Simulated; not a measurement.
**G0W0 on several functionals: CaH2O2 (Portlandite)**

Aim: G0W0 for CaH2O2 (Portlandite) on several starting functionals, at one mesh, band count and screening cutoff.

Method: G0W0 on several functionals, plane waves, PAW.

In doubt: masses and optical values from hybrid runs of this build are listed as unsure (step 4), which bears on the screening that GW takes from such a start.

## 1. Set-up

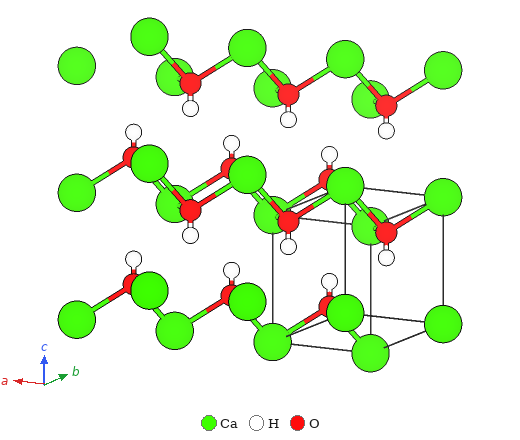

The cell as given, from a free direction (calcium green, hydrogen white, oxygen red). 3×1×2 cells are drawn. Bonds to atoms that aren't drawn are left out. Some periodic images of atoms are drawn too.

Coordinates:

```cif
data_structure
_symmetry_space_group_name_H-M 'P-3m1'
_symmetry_Int_Tables_number 164
_cell_length_a 3.5890
_cell_length_b 3.5890
_cell_length_c 4.9110
_cell_angle_alpha 90.000
_cell_angle_beta 90.000
_cell_angle_gamma 120.000
_cell_volume 54.78
loop_
_atom_site_label
_atom_site_type_symbol
_atom_site_symmetry_multiplicity
_atom_site_Wyckoff_symbol
_atom_site_fract_x
_atom_site_fract_y
_atom_site_fract_z
_atom_site_occupancy
Ca1 Ca 1 a 0.00000 0.00000 0.00000 1
H1 H 2 d 0.33333 0.66667 0.56975 1
O1 O 2 d 0.33333 0.66667 0.76826 1
```

Geometry: measured cell, ions relaxed with PBEsol. The runs that relaxed it are not among those shown. The default PAW set here is soft_2. Its files were made with PBE.

## 2. G0W0 on LDA

Now the one-shot GW correction: screening in the RPA, then the self-energy of the levels asked for.

This step: G0W0 on LDA, plane waves, PAW.

Input file input.yaml:

```yaml
crystal:
  lattice:
    - [3.589, 0.0, 0.0]
    - [-1.7945, 3.1081651742, 0.0]
    - [0.0, 0.0, 4.911]
  atoms:
    - { symbol: Ca, position: [0.0, 0.0, 0.0] }
    - { symbol: H, position: [0.3333333333, 0.6666666667, 0.5697504016] }
    - { symbol: H, position: [0.6666666667, 0.3333333333, 0.4302495984] }
    - { symbol: O, position: [0.3333333333, 0.6666666667, 0.7682643583] }
    - { symbol: O, position: [0.6666666667, 0.3333333333, 0.2317356417] }
kpoints:
  mp_grid: { grid: [6, 6, 4] }
hamiltonian:
  xc: lda
scf:
  occupations: { method: fixed }
gw:
  n_empty_bands: 163
  ecut_chi: 120
  qp_bands: [v2, c2]
  qp_kpoints: band_edges
  screening: { model: contour_deformation }
```

Command:

```
> dft run input.yaml --threads 3 --pin off --max-ram 92160MiB --backend cuda --events-out ev --progress --plain --runs-dir out --devices 1 --max-vram 13GiB
```

Numbers of over 12 decimals in the logs are rounded to 6 here.

Log:

```text
GPUs: using 1 of 1 available (devices: 1).
Engine: dft, x86_64-unknown-linux-gnu
Pseudopotentials: kind: paw
Pseudopotential: Ca, paw, valence charge 10, recommended cutoff 420 eV (normal), Ca.paw
Pseudopotential: H, paw, valence charge 1, recommended cutoff 420 eV (normal), H.paw
Pseudopotential: O, paw, valence charge 6, recommended cutoff 420 eV (normal), O.paw
Functional definition: SPW92
  exchange = slater_x
  correlation = pw_c
device memory: the entry about to start is reckoned to put 0.6 GiB on a device that reports 30.7 GiB free (of which the cap on the GPU budget leaves the run 13.0 GiB)
GPU FFT provider: cuFFT
GPU libraries: cuBLAS 13.8.2, cuFFT 12.4.0, cuSOLVER 12.3.4
Crystal: 5 atoms, lattice volume = 54.783 Å³
Basis set: ecut = 420 eV, 1055 PW (Γ)
Bands: 17, of which v1, the nominal top of the filled ones, is band 12 counted from 1 (11 counted from 0)
Symmetry: 12 space group operations
Space group: P-3m1 (ITA 164), of the structure as read, at distance tolerance 3.8e-5 Å
k-points: 24 of 144
Non-local potential: Ca, projectors of the file, l = 0: 3, l = 1: 2, l = 2: 2
Non-local potential: H, projectors of the file, l = 0: 2, l = 1: 1
Non-local potential: O, projectors of the file, l = 0: 2, l = 1: 2, l = 2: 1
PAW form: soft (Blöchl's): semilocal exchange-correlation on the pseudo side does not see the compensation charge
PAW frozen core: Ca, regenerated for the run's functional, and the local potential with it (the file was generated under x = pbe(κ = 0.804, μ = 0.219515), c = pbe(β = 0.066725))
PAW frozen core: O, regenerated for the run's functional, and the local potential with it (the file was generated under x = pbe(κ = 0.804, μ = 0.219515), c = pbe(β = 0.066725))
PAW one-centre angular grid: Ca, 110 points (default); XC on 64 Gauss nodes
PAW one-centre angular grid: H, 110 points (default); XC on 64 Gauss nodes
PAW one-centre angular grid: O, 110 points (default); XC on 64 Gauss nodes
Initial density: superposition of atomic densities (neutral atoms: chi_scale 0, normalization atom), corrected by the library's trained network
Initial wavefunctions: pseudopotential atomic-orbital guess
GPU buffer pool allocated for 20736 grid points (all kernels)
GPU transforms: local potential and band sums: pruned to the plane-wave sphere, on 24×24×36
Functional: x = slater, c = lda
SCF iter   1: F=—  HF=-2919.011365 eV  |F-HF|=—  |Δ(HF+E_count)|=         —  Δρ=1.34e-2  dr2=8.86e-2  ethr=1.77e-3  ⟨swp⟩=4.4  Hψ=2040  notcnv=0  defer=52
preconditioner: auto → none  [insulator: Δε(μ)=3.738 eV  Ē_g=16.637 eV  n_scr=8 (ndim 8)  ℏωp=23.5 eV  f_vac=0.055  ε∞_Penn≈3.0]
SCF iter   2: F=—  HF=-2918.994525 eV  |F-HF|=—  |Δ(HF+E_count)|=   1.68e-2  Δρ=9.02e-3  dr2=2.70e-2  ethr=3.69e-4  ⟨swp⟩=2.0  Hψ=795  notcnv=0  defer=70
SCF iter   3: F=—  HF=-2918.986802 eV  |F-HF|=—  |Δ(HF+E_count)|=   7.72e-3  Δρ=2.59e-3  dr2=1.93e-3  ethr=1.12e-4  ⟨swp⟩=2.2  Hψ=619  notcnv=0  defer=72
SCF iter   4: F=—  HF=-2918.986153 eV  |F-HF|=—  |Δ(HF+E_count)|=   6.49e-4  Δρ=4.51e-4  dr2=4.35e-5  ethr=8.06e-6  ⟨swp⟩=2.2  Hψ=601  notcnv=0  defer=70
SCF iter   5: F=—  HF=-2918.986145 eV  |F-HF|=—  |Δ(HF+E_count)|=   7.24e-6  Δρ=7.61e-5  dr2=1.42e-6  ethr=1.81e-7  ⟨swp⟩=2.4  Hψ=652  notcnv=0  defer=52
SCF iter   6: F=—  HF=-2918.986145 eV  |F-HF|=—  |Δ(HF+E_count)|=   5.82e-7  Δρ=2.14e-5  dr2=1.87e-7  ethr=4.17e-10  ⟨swp⟩=9.6  Hψ=2579  notcnv=0
SCF iter   7: F=-2918.986145 eV  HF=-2918.986145 eV  |F-HF|=9.66e-9  |Δ(HF+E_count)|=   8.28e-8  Δρ=5.65e-6  dr2=1.48e-8  ethr=4.17e-10  ⟨swp⟩=3.4  Hψ=1238  notcnv=0
SCF 1 converged in 7 iterations: F = -2918.986145 eV  dr2 = 1.48e-8
  greatest PAW one-centre occupation: 0.996 electrons in one spin orbital (limit 2), on the Ca atom at site 0 (counted from 0), in its partial waves of l = 0
device memory: the entry about to start is reckoned to put 0.6 GiB on a device that reports 30.5 GiB free (of which the cap on the GPU budget leaves the run 13.0 GiB)
NSCF: frozen V_eff on 24 k-points, pencils in batches of 32, up to order 68
the band table was solved once the SCF had ended and its energy, with any forces and stress, was formed, with the checks that follow a solve (2152 applications of the Hamiltonian). They found nothing against the state; the energy, forces and stress were not computed again (output.eigenvalues in the input reference)
device memory: the entry about to start is reckoned to put 2.8 GiB on a device that reports 36.5 GiB free (of which the cap on the GPU budget leaves the run 13.0 GiB)
NSCF: frozen V_eff on 24 k-points
G₀W₀ screening: q 1/24
[... further progress lines ...]
SCF converged after 7 iterations
Free energy (F): -2918.986145 eV
Harris-Foulkes:  -2918.986145 eV  (|F-HF|=9.66e-9)
Internal energy: -2918.986145 eV  (E = F + TS)
E sigma→0 (E₀):  -2918.986145 eV
Fermi energy:    2.528815 eV
--- Per-component energies (eV) ---
  E_band       = -210.895343
  E_kinetic    = 654.296886
  E_local      = -1674.977889  (includes V_loc(G=0)·N_el)
  E_nonlocal   = 170.340429
  E_hartree    = 580.306562
  E_xc         = -297.908983
  E_vxc        = -379.600994  (∫ρ·V_xc dr)
  E_paw        = -1112.201798  (= ΣΔE_a)
  E_vpaw       = -141.571575  (= ΣTr[D̂ρ^β])
  E_aug_tail   = 0.002673  (compensation charges beyond the density's cutoff)
  E_ewald      = -1239.321034
  E_core_change = 0.477009  (= ΣΔE_core)
  E_smearing   = -0.000000  (= −TS)
  E_closure    = 0.000000  (closes the sum)
  Σ components = -2918.986145   (vs F -2918.986145, Δ=0.00e0)
--- Band table (eV; the first three rows and the last of 24) ---
  k-point 0: bands = [... 8 lower, 1.3731, 1.3731, 2.5288, 2.5288, 6.4187, 9.9980, 10.3913, 10.3913, ... 1 higher]
  k-point 1: bands = [... 8 lower, 1.4394, 1.4394, 2.4387, 2.4387, 7.0566, 9.7831, 10.3068, 10.3068, ... 1 higher]
  k-point 2: bands = [... 8 lower, 1.5197, 1.5197, 2.3351, 2.3351, 7.9289, 9.5494, 10.2256, 10.2256, ... 1 higher]
  k-point 23: bands = [... 8 lower, 1.4311, 1.4311, 1.4741, 1.6795, 10.3345, 10.3345, 10.6348, 11.3449, ... 1 higher]
--- G₀W₀: contour deformation, 6 samples at zero and on the imaginary axis and 2 off it, 144 q-points, 163 empty bands' worth ---
  eigenvalues of the whole cell's RPA ε∞ on this k-mesh (on a slab, of 1 + 4πα/V) = 2.5075, 2.7223, 2.7223; static W/v taken at q = 0 is 0.377510
  bands read: the sum over 175 bands ends inside a degenerate multiplet in 2 slots, whose members it reads at an even weight; the widest, k=22: bands 175 to 176 (counted from 1) at 1/2 each
  gw.qp_kpoints: band_edges: 20 of 24 stored k-points solved, in 1 pass; an edge of the gap read off the rows below is read off those points alone
    valence top: of the k-points left out ik 16 came nearest to being solved in a further pass, in band 12 (counted from 1, as in the quasiparticle table): it holds the edge there only if its correction is more favourable than any solved in that band by at least 0.517 eV; those differ by 0.105 eV
    conduction bottom: of the k-points left out ik 16 came nearest to being solved in a further pass, in band 13 (counted from 1, as in the quasiparticle table): it holds the edge there only if its correction is more favourable than any solved in that band by at least 2.229 eV; those differ by 1.091 eV
  `?` marks the rows in doubt; gw_qp.tsv's column doubts and the gw_qp event give each row's grounds
    ik  band        ε_KS         Σx   Σc(E_QP)       V_xc       Z   E_QP_lin       E_QP  E_QP is
     0    11      2.5288   -26.1183     4.4080   -20.4481  0.7678     1.2440     1.2667  root
     0    12      2.5288   -26.1183     4.4080   -20.4481  0.7678     1.2440     1.2667  root
     0    13      6.4187    -6.2540    -3.4420   -10.9952  0.8483     7.7319     7.7179  root
     0    14      9.9980    -7.7745    -4.9254   -15.2937  0.8202    12.6975    12.5918  root ?
     1    11      2.4387   -26.0001     4.4254   -20.2919  0.7672     1.1319     1.1558  root
     1    12      2.4387   -26.0001     4.4254   -20.2919  0.7672     1.1319     1.1558  root
     1    13      7.0566    -6.6470    -3.4885   -11.5056  0.8429     8.4437     8.4267  root
     1    14      9.7831    -6.4946    -4.6517   -13.4861  0.8292    12.1997    12.1229  root
     2    11      2.3351   -25.8766     4.4509   -20.1160  0.7664     0.9998     1.0253  root
     2    12      2.3351   -25.8766     4.4509   -20.1160  0.7664     0.9998     1.0253  root
     2    13      7.9289    -6.8896    -3.6020   -11.9642  0.8345     9.4242     9.4015  root
     2    14      9.5494    -5.9469    -4.4810   -12.6163  0.8342    11.8006    11.7379  root
     3    11      1.9221   -24.5058     4.2284   -18.9624  0.7682     0.5804     0.6072  root
     3    12      2.4025   -25.9051     4.4020   -20.2288  0.7673     1.1045     1.1281  root
     3    13      7.1860    -7.4533    -3.3438   -12.1804  0.8386     8.5864     8.5693  root
     3    14      9.4679    -6.7546    -4.3962   -13.3775  0.8327    11.7569    11.6946  root
     4    11      2.0630   -25.1137     4.3207   -19.4793  0.7676     0.7231     0.7493  root
     4    12      2.2176   -25.6084     4.4183   -19.8766  0.7664     0.8781     0.9041  root
     4    13      7.6267    -7.2283    -3.4727   -12.1438  0.8366     9.0896     9.0695  root
     4    14      9.3687    -6.4830    -4.4849   -13.2485  0.8338    11.7155    11.6493  root
     5    11      2.0384   -25.3639     4.4064   -19.6212  0.7662     0.6745     0.7021  root
     5    12      2.2563   -25.7385     4.4359   -19.9879  0.7664     0.9157     0.9416  root
     5    13      8.1124    -6.7913    -3.6758   -12.0141  0.8348     9.6848     9.6593  root
     5    14      9.7346    -6.7327    -4.7412   -13.9402  0.8287    12.2875    12.2010  root
     6    11      1.9155   -24.9363     4.3422   -19.2550  0.7667     0.5483     0.5765  root
[...]
21    11      1.2673   -23.9598     4.3354   -18.2139  0.7639    -0.1779    -0.1431  root
    21    12      2.3196   -25.9128     4.4424   -20.1511  0.7672     0.9743     1.0002  root
    21    13      9.1649    -6.3814    -4.2112   -12.6818  0.8314    11.3108    11.2541  root
    21    14      9.5137    -7.8650    -4.1720   -14.1393  0.8251    11.6721    11.6161  root
    22    11      1.3510   -24.2245     4.3544   -18.4766  0.7639    -0.0759    -0.0425  root
    22    12      2.1005   -25.4755     4.4314   -19.6902  0.7665     0.7183     0.7466  root
    22    13      9.6371    -6.5527    -4.3801   -13.1216  0.8275    11.8940    11.8259  root
    22    14      9.8389    -7.9377    -4.3567   -14.5117  0.8221    12.1236    12.0562  root
```

The job ended after 34 s (1 × NVIDIA H100 80GB HBM3 (shared by 6 runs) with 3 threads of AMD EPYC 7R13 (Zen 3), shared host; peak memory 1.2 GiB; 56 s of CPU time).

This step gave:

| Property | Result |
| --- | --- |
| bands summed | 175 |
| RPA ε∞ on this mesh (eigenvalues) | 2.507, 2.722, 2.722 |
| plane waves in the screening matrix | 183 |
| q-points in the mesh | 144 |
| G0W0 gap on the mesh | 6.451 eV |
| k of the valence top | 0, 0, 0 |
| k of the conduction bottom | 0, 0, 0 |
| starting gap on the mesh | 3.890 eV |
| Z at the valence top | 0.7678 |
| Z at the conduction bottom | 0.8483 |
| least direct G0W0 gap on the computed points | 6.451 eV |

The gap on the mesh goes from 3.89 eV to 6.45 eV, a correction of +2.56 eV. Between the two edge states, bare exchange in place of the xc potential would open the gap by 10.41 eV, and correlation takes back 7.85 eV.

## 3. G0W0 on PBEsol

The same correction from a different start measures what one shot leaves open.

This step: G0W0 on PBEsol, plane waves, PAW.

input.yaml, as its differences from that of step 2:

```diff
@@ -14,3 +14,3 @@
 hamiltonian:
-  xc: lda
+  xc: pbesol
 scf:
```

Log:

```text
GPUs: using 1 of 1 available (devices: 1).
[...]
GPU FFT provider: cuFFT
GPU libraries: cuBLAS 13.8.2, cuFFT 12.4.0, cuSOLVER 12.3.4
Crystal: 5 atoms, lattice volume = 54.783 Å³
Basis set: ecut = 420 eV, 1055 PW (Γ)
Bands: 17, of which v1, the nominal top of the filled ones, is band 12 counted from 1 (11 counted from 0)
[... 1 set-up line as in the run before ...]
[...]
k-points: 24 of 144
[...]
GPU buffer pool allocated for 20736 grid points (all kernels)
[...]
SCF iter   1: F=—  HF=-2951.267982 eV  |F-HF|=—  |Δ(HF+E_count)|=         —  Δρ=1.08e-2  dr2=5.16e-2  ethr=1.77e-3  ⟨swp⟩=4.5  Hψ=2042  notcnv=0  defer=51
[...]
SCF iter   7: F=-2951.254972 eV  HF=-2951.254972 eV  |F-HF|=6.81e-9  |Δ(HF+E_count)|=   2.23e-7  Δρ=3.55e-6  dr2=4.00e-9  ethr=4.17e-10  ⟨swp⟩=9.5  Hψ=2398  notcnv=0
SCF 1 converged in 7 iterations: F = -2951.254972 eV  dr2 = 4.00e-9
[...]
NSCF: frozen V_eff on 24 k-points, pencils in batches of 32, up to order 68
[...]
NSCF: frozen V_eff on 24 k-points
G₀W₀ screening: q 1/24
[... further progress lines ...]
SCF converged after 7 iterations
Free energy (F): -2951.254972 eV
[...]
Internal energy: -2951.254972 eV  (E = F + TS)
E sigma→0 (E₀):  -2951.254972 eV
Fermi energy:    2.783506 eV
[...]
--- Band table (eV; the first three rows and the last of 24) ---
  k-point 0: bands = [... 8 lower, 1.6393, 1.6393, 2.7835, 2.7835, 6.8109, 10.3419, 10.7349, 10.7349, ... 1 higher]
  k-point 1: bands = [... 8 lower, 1.7048, 1.7048, 2.6948, 2.6948, 7.4546, 10.1415, 10.6532, 10.6532, ... 1 higher]
  k-point 2: bands = [... 8 lower, 1.7840, 1.7840, 2.5929, 2.5929, 8.3416, 9.9333, 10.5746, 10.5746, ... 1 higher]
  k-point 23: bands = [... 8 lower, 1.6988, 1.6988, 1.7462, 1.9544, 10.6821, 10.6821, 10.9978, 11.6981, ... 1 higher]
[...]
0    11      2.7835   -26.1358     4.4435   -20.2274  0.7709     1.2883     1.3186  root
     0    12      2.7835   -26.1358     4.4435   -20.2274  0.7709     1.2883     1.3186  root
     0    13      6.8109    -6.1677    -3.3748   -10.5755  0.8508     7.8523     7.8439  root
     0    14     10.3419    -7.7846    -4.8162   -15.0079  0.8227    12.8333    12.7488  root
     1    11      2.6948   -26.0197     4.4603   -20.0736  0.7703     1.1771     1.2090  root
     1    12      2.6948   -26.0197     4.4603   -20.0736  0.7703     1.1771     1.2090  root
     1    13      7.4546    -6.5493    -3.4177   -11.0696  0.8456     8.5676     8.5572  root
     1    14     10.1415    -6.5831    -4.5638   -13.2978  0.8311    12.3531    12.2924  root
[...]
22    11      1.6215   -24.2683     4.3960   -18.2646  0.7671    -0.0304     0.0137  root
    22    12      2.3638   -25.5060     4.4684   -19.4765  0.7697     0.7652     0.8027  root
    22    13     10.0368    -6.5703    -4.2952   -12.8303  0.8300    12.0524    12.0016  root
    22    14     10.1842    -7.9052    -4.2652   -14.1874  0.8249    12.2529    12.2011  root
```

Run time: 37 s. Hardware: 1 × NVIDIA H100 80GB HBM3 (shared by 6 runs) with 3 threads; peak memory 1.2 GiB; 55 s of CPU time.

Numbers from this step:

* bands summed: 175
* RPA ε∞ on this mesh (eigenvalues): 2.467, 2.665, 2.665
* plane waves in the screening matrix: 183
* q-points in the mesh: 144
* G0W0 gap on the mesh: 6.525 eV
* k of the valence top: 0, 0, 0
* k of the conduction bottom: 0, 0, 0
* starting gap on the mesh: 4.027 eV
* Z at the valence top: 0.7709
* Z at the conduction bottom: 0.8508
* least direct G0W0 gap on the computed points: 6.525 eV

Against the run with 6×6×4 mesh, 163 empty bands, screening to 120 eV on LDA, the gap moves by +0.07 eV, while the start moved by +0.14 eV.

## 4. G0W0 on HSE06

This step: G0W0 on HSE06, plane waves, PAW.

input.yaml, as its differences from that of step 3:

```diff
@@ -14,3 +14,3 @@
 hamiltonian:
-  xc: pbesol
+  xc: hse06
 scf:
```

Log:

```text
GPUs: using 1 of 1 available (devices: 1).
[...]
davidson cushion auto → on  (no smearing: the cushion is to keep the highest requested band from converging to the state above it; pin scf.eigensolver.cushion to override)
[...]
GPU FFT provider: cuFFT
GPU libraries: cuBLAS 13.8.2, cuFFT 12.4.0, cuSOLVER 12.3.4
Crystal: 5 atoms, lattice volume = 54.783 Å³
Basis set: ecut = 420 eV, 1055 PW (Γ)
[...]
1    13      8.2155    -6.0514    -3.1106    -9.9934  0.8767     9.0505     9.0469  root
     1    14     11.1293    -5.7884    -3.8063   -11.0955  0.8696    12.6458    12.6302  root
[...]
22    11      0.4516   -24.6580     3.7840   -19.9372  0.8103    -0.4937    -0.4852  root
    22    12      1.1872   -25.7034     3.8415   -21.0041  0.8116     0.3228     0.3294  root
    22    13     10.9768    -5.9138    -3.6055   -10.9061  0.8680    12.3771    12.3635  root
    22    14     11.1623    -7.2862    -3.6544   -12.4513  0.8623    12.6887    12.6729  root
[key lines of the parts left out:]
Free energy (F): -2988.479013 eV
Fermi energy:    1.627068 eV
```

The job ended after 55 s (1 × NVIDIA H100 80GB HBM3 (shared by 6 runs) with 3 threads; peak memory 1.5 GiB).

This step gave:

- bands summed: 175
- RPA ε∞ on this mesh (eigenvalues): 2.138, 2.219, 2.219
- plane waves in the screening matrix: 183
- G0W0 gap on the mesh: 7.459 eV
- k of the valence top: 0, 0, 0
- k of the conduction bottom: 0, 0, 0
- starting gap on the mesh: 5.922 eV
- least direct G0W0 gap on the computed points: 7.459 eV

Against the run with 6×6×4 mesh, 163 empty bands, screening to 120 eV on PBEsol, the gap moves by +0.93 eV, while the start moved by +1.89 eV.

## 5. Side by side

All on the 6×6×4 mesh with 163 empty bands and screening to 120 eV. Times are wall times on 1 × NVIDIA H100 80GB HBM3 (shared by 6 runs) with 3 threads of AMD EPYC 7R13 (Zen 3), shared host, good to a factor of about two.

```tsv
start	starting gap (eV)	shift (eV)	G0W0 gap (eV)	RPA ε∞ (harmonic mean)	Z (valence, conduction)	time
LDA	3.89	+2.56	6.45	2.65	0.77, 0.85	34 s
PBEsol	4.03	+2.50	6.53	2.60	0.77, 0.85	37 s
HSE06	5.92	+1.54	7.46	2.19	0.81, 0.88	55 s
```

The parts of the quasiparticle energy at the two band edges (eV; QP = start + Σx + Σc − Vxc):

```tsv
run	edge	start	Σx	Σc	Vxc	Z	QP
LDA	valence top	2.53	-26.12	4.41	-20.45	0.77	1.27
LDA	conduction bottom	6.42	-6.25	-3.44	-11.00	0.85	7.72
PBEsol	valence top	2.78	-26.14	4.44	-20.23	0.77	1.32
PBEsol	conduction bottom	6.81	-6.17	-3.37	-10.58	0.85	7.84
HSE06	valence top	1.63	-26.28	3.85	-21.67	0.81	0.86
HSE06	conduction bottom	7.55	-5.76	-3.08	-9.62	0.88	8.32
```

For a hybrid start, Vxc holds its share of exact exchange.

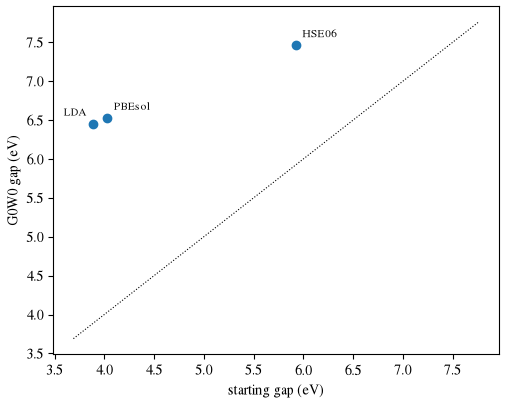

G0W0 gap against starting gap; on the dotted line the correction would vanish.

## 6. Summary of results

| Item | Value |
| --- | --- |
| G0W0@LDA | 6.45 eV (start 3.89 eV) |
| G0W0@PBEsol | 6.53 eV (start 4.03 eV) |
| G0W0@HSE06 | 7.46 eV (start 5.92 eV) |
| known limits | not at the basis limit |

What this shows: The starting gaps span 2.03 eV and the G0W0 gaps 1.01 eV. Between LDA and HSE06, 1.01 eV of the 2.03 eV survives, 50 %. HSE06 screens less than LDA (ε∞ 2.19 against 2.65). Of the 1.01 eV by which its G0W0 gap is higher, the correlation part gives +0.92 eV, and exchange with the one-particle terms, which follow the orbitals, +0.09 eV. The smallest correction, +1.54 eV, is on HSE06, the start nearest to reproducing itself. Bands and cutoff are finite, so the gap is not at the basis limit. The miss can reach some tenths of an eV and take either sign; the mesh is an error of its own.

[Paths, hosts, dates, memory and timing lines, banners, echoed tables and standing remarks are left out of the program output.]

[Logs are printed without paths, hosts, clocks, repeated set-up lines and the standing remarks that a program may print on its own settings, such as how far it seeks lower states.]

[Runs of the session that timed out or met a known fault of the program may be left out.]

[Cells called generated may have been cut or substituted from an entry of the Crystallography Open Database or the Materials Project.]

[Hosts, paths, dates, database ids (printed as entryN), source tags and the programs' standing remarks are cut or masked in the printed files.]
